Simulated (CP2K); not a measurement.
# H2S (hydrogen sulfide) at HF/3-21G

What is the vertical singlet–triplet gap of H2S (hydrogen sulfide) at HF/3-21G? 

The results are computed with CP2K 2026.2.

5 further runs of the same task are left out: 4 that didn't finish, 1 set aside as unsound or not needed.

**What was measured.**

From NIST CCCBDB, for the gas: dipole moment 0.97 D.

The runs below are set against these values where they give the same quantity.

## (1) The molecule

H2S has 3 atoms, charge 0, and is taken as a singlet. SMILES: `S`. Geometry: relaxed at PBE0-D4/def2-TZVP.

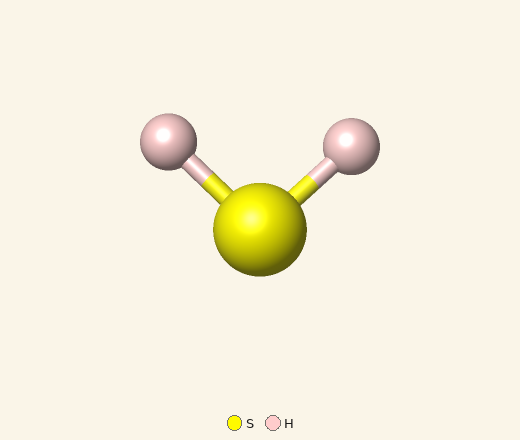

The structure, seen from a chosen angle (sulfur yellow, hydrogen pink).

## (2) The energy at HF/3-21G

Contents of molecule.xyz:

```xyz
3

S      0.495500    -0.280600     0.243900
H      0.097900     0.997700     0.162400
H     -0.593400    -0.717100    -0.406300
```

Contents of run.inp:

```
&GLOBAL
  PROJECT_NAME run
  RUN_TYPE ENERGY
  PRINT_LEVEL MEDIUM
&END
&FORCE_EVAL
  METHOD Quickstep
  &DFT
    BASIS_SET_FILE_NAME ./3_21g.basis
    POTENTIAL_FILE_NAME POTENTIAL
    CHARGE 0
    MULTIPLICITY 1
    &QS
      METHOD GAPW
      EPS_DEFAULT 1.0E-10
    &END
    &MGRID
      CUTOFF 280
      REL_CUTOFF 50
      NGRIDS 4
    &END
    &POISSON
      PERIODIC NONE
      POISSON_SOLVER MULTIPOLE
    &END
    &SCF
      SCF_GUESS ATOMIC
      EPS_SCF 1.0E-06
      MAX_SCF 50
      &OT ON
        MINIMIZER DIIS
        PRECONDITIONER FULL_ALL
      &END
      &OUTER_SCF
        EPS_SCF 1.0E-06
        MAX_SCF 8
      &END
    &END
    &XC
      &XC_FUNCTIONAL NONE
      &END
      &HF
        FRACTION 1
        &SCREENING
          EPS_SCHWARZ 1.0E-10
          SCREEN_ON_INITIAL_P F
        &END
        &INTERACTION_POTENTIAL
          POTENTIAL_TYPE COULOMB
        &END
        &MEMORY
          MAX_MEMORY 1050
        &END
      &END
    &END
    &PRINT
      &MOMENTS
        PERIODIC F
        REFERENCE COM
        MAX_MOMENT 1
      &END
      &MO_CUBES
        NLUMO 1
        NHOMO -1
        WRITE_CUBE F
      &END
      &LOWDIN ON
      &END
      &HIRSHFELD OFF
      &END
    &END
  &END
  &SUBSYS
    &CELL
      ABC [angstrom] 8.1 8.7 7.7
      PERIODIC NONE
    &END
    &TOPOLOGY
      COORD_FILE_NAME molecule.xyz
      COORD_FILE_FORMAT XYZ
      &CENTER_COORDINATES
      &END
    &END
    &KIND S
      BASIS_SET 3-21G
      POTENTIAL ALL
      LEBEDEV_GRID 194
      RADIAL_GRID 100
    &END
    &KIND H
      BASIS_SET 3-21G
      POTENTIAL ALL
      LEBEDEV_GRID 194
      RADIAL_GRID 100
    &END
  &END
&END
```

The run is started by

```console
$ OMP_NUM_THREADS=1 cp2k.psmp -i run.inp -o run.out
```

What it wrote:

```text
CP2K| version string:                                       CP2K version 2026.2
[...]
 GLOBAL| Method name                                                        CP2K
[...]
 GLOBAL| Run type                                                         ENERGY
[...]
 DFT| Spin restricted Kohn-Sham (RKS) calculation                            RKS
 DFT| Multiplicity                                                             1
[...]
 DFT| Charge                                                                   0
[...]
 QS| Method:                                                                GAPW
[...]
 QS| Density cutoff [a.u.]:                                                140.0
[...]
 QS| Relative density cutoff [a.u.]:                                        25.0
[...]
                             - Atoms:                                          3
[...]
                             - Spherical basis functions:                     17
[...]
 Number of electrons:                                                         18
[...]
     1 OT DIIS     0.15E+00    0.3     1.02365306      -377.2657082713 -3.77E+02
[...]
    49 OT DIIS     0.15E+00    0.1     0.00000099      -396.7047341891 -1.14E-10
  *** SCF run converged in    49 steps ***
[...]
  Overlap energy of the core charge distribution:               0.00000064154577
  Self energy of the core charge distribution:               -174.76444004657884
  Core Hamiltonian energy:                                   -225.43385970994402
  Hartree energy:                                              48.30878363611851
  Exchange-correlation energy:                                  0.00000000000000
  Hartree-Fock Exchange energy:                               -25.66932483119264
[...]
                     Mulliken Population Analysis
 #  Atom  Element  Kind  Atomic population                           Net charge
       1     S        1         16.161860                             -0.161860
       2     H        2          0.919910                              0.080090
       3     H        2          0.918230                              0.081770
 # Total charge                             18.000000                 -0.000000
[...]
  Dipole moment [Debye]
    X= -0.1456511E+01 Y=  0.8186884E+00 Z= -0.7191892E+00  Total=      1.8190403
[...]
 HOMO - LUMO gap [eV] :   15.567733
 ENERGY| Total FORCE_EVAL ( QS ) energy [hartree]           -396.704734189138151
[...]
```

Wall time 7.5 s (1 thread of Arm Neoverse V1, shared host); peak memory 0.34 GiB.

## (3) The triplet

Contents of run.inp:

```
&GLOBAL
 PROJECT_NAME run
 RUN_TYPE ENERGY
 PRINT_LEVEL MEDIUM
&END GLOBAL
&FORCE_EVAL
 METHOD QS
 &DFT
  BASIS_SET_FILE_NAME ./3_21g.basis
  POTENTIAL_FILE_NAME POTENTIAL
  CHARGE 0
  MULTIPLICITY 3
  UKS T
  &QS
   METHOD GAPW
   EPS_DEFAULT 1.0E-10
  &END QS
  &MGRID
   CUTOFF 280
   REL_CUTOFF 50
   NGRIDS 4
  &END MGRID
  &POISSON
   PERIODIC NONE
   POISSON_SOLVER MULTIPOLE
  &END POISSON
  &SCF
   SCF_GUESS ATOMIC
   EPS_SCF 1.0E-06
   MAX_SCF 40
   &OT ON
    MINIMIZER CG
    PRECONDITIONER FULL_SINGLE_INVERSE
    LINESEARCH 3PNT
   &END OT
   &OUTER_SCF
    EPS_SCF 1.0E-06
    MAX_SCF 10
   &END OUTER_SCF
  &END SCF
  &XC
   &XC_FUNCTIONAL NONE
   &END XC_FUNCTIONAL
   &HF
    FRACTION 1
    &SCREENING
     EPS_SCHWARZ 1.0E-10
     SCREEN_ON_INITIAL_P F
    &END SCREENING
    &INTERACTION_POTENTIAL
     POTENTIAL_TYPE COULOMB
    &END INTERACTION_POTENTIAL
    &MEMORY
     MAX_MEMORY 1050
    &END MEMORY
   &END HF
  &END XC
  &PRINT
   &MOMENTS
    PERIODIC F
    REFERENCE COM
    MAX_MOMENT 1
   &END MOMENTS
   &MO_CUBES
    NLUMO 3
    NHOMO -1
    WRITE_CUBE F
   &END MO_CUBES
   &LOWDIN ON
   &END LOWDIN
   &HIRSHFELD OFF
   &END HIRSHFELD
   &MO_MOLDEN ON
    NDIGITS 8
    NLUMO 3
   &END MO_MOLDEN
  &END PRINT
 &END DFT
 &SUBSYS
  &CELL
   ABC [angstrom] 8.1 8.7 7.7
   PERIODIC NONE
  &END CELL
  &COORD
   SCALED T
   S    0.56721605   0.45162069   0.54222078
   H    0.51812963   0.59855172   0.53163636
   H    0.43278395   0.40144828   0.45777922
  &END COORD
  &KIND S
   BASIS_SET 3-21G
   POTENTIAL ALL
   LEBEDEV_GRID 194
   RADIAL_GRID 100
  &END KIND
  &KIND H
   BASIS_SET 3-21G
   POTENTIAL ALL
   LEBEDEV_GRID 194
   RADIAL_GRID 100
  &END KIND
 &END SUBSYS
&END FORCE_EVAL
```

The run is started by

```console
$ OMP_NUM_THREADS=1 cp2k.psmp -i run.inp > run.out 2>&1
```

What it wrote:

```text
CP2K| version string:                                       CP2K version 2026.2
[...]
 GLOBAL| Method name                                                        CP2K
[...]
 GLOBAL| Run type                                                         ENERGY
[...]
 DFT| Spin unrestricted (spin-polarized) Kohn-Sham calculation               UKS
 DFT| Multiplicity                                                             3
[...]
 DFT| Charge                                                                   0
[...]
 QS| Method:                                                                GAPW
[...]
 QS| Density cutoff [a.u.]:                                                140.0
[...]
 QS| Relative density cutoff [a.u.]:                                        25.0
[...]
                             - Atoms:                                          3
[...]
                             - Spherical basis functions:                     17
[...]
 Number of electrons:                                                         10
[...]
     1 OT CG       0.64E-01    0.3     1.54858601      -380.9358131984 -3.81E+02
[...]
     4 OT CG       0.26E-02    0.2     0.00000096      -396.4788288359 -1.14E-12
  *** SCF run converged in     4 steps ***
[...]
  Overlap energy of the core charge distribution:               0.00000064154600
  Self energy of the core charge distribution:               -174.76444004657884
  Core Hamiltonian energy:                                   -225.20278602888027
  Hartree energy:                                              48.34370533762534
  Exchange-correlation energy:                                  0.00000000000000
  Hartree-Fock Exchange energy:                               -25.68982748843995
[...]
                     Mulliken Population Analysis
 #  Atom  Element  Kind  Atomic population (alpha,beta) Net charge  Spin moment
       1     S        1         8.556553     7.247510     0.195937     1.309043
       2     H        2         0.829402     0.337939    -0.167341     0.491463
       3     H        2         0.614045     0.414551    -0.028596     0.199494
 # Total charge and spin       10.000000     8.000000    -0.000000     2.000000
[...]
  Dipole moment [Debye]
    X= -0.6869510E+00 Y= -0.1746658E+00 Z= -0.4017664E+00  Total=      0.8147553
[...]
 HOMO - LUMO gap [eV] :   12.475282
 ENERGY| Total FORCE_EVAL ( QS ) energy [hartree]           -396.478828835858167
[...]
```

It took 3.1 min on 1 thread of Arm Neoverse V1, shared host; peak memory 0.35 GiB.

## (4) Summary of results

At HF/3-21G:

| quantity | value |
| --- | --- |
| singlet: total energy | -396.70473 Eh |
| singlet: dipole moment | 1.82 D |
| singlet: HOMO energy | -10.66 eV |
| singlet: LUMO energy | 4.91 eV |
| singlet: HOMO–LUMO gap | 15.57 eV |
| triplet: total energy | -396.47883 Eh |
| triplet: dipole moment | 0.81 D |
| triplet: HOMO energy (highest over α and β) | -3.86 eV |
| triplet: LUMO energy (lowest over α and β) | -0.70 eV |
| triplet: ⟨S²⟩ | 2.014 |
| vertical energy of the triplet above the singlet | 6.147 eV |

What this shows: At this shape the triplet lies 6.15 eV (142 kcal/mol) above the singlet. At HF/3-21G: Experiment gives 0.97 D for the dipole moment (NIST CCCBDB), so the computed value is 0.85 D (88 %) too high.
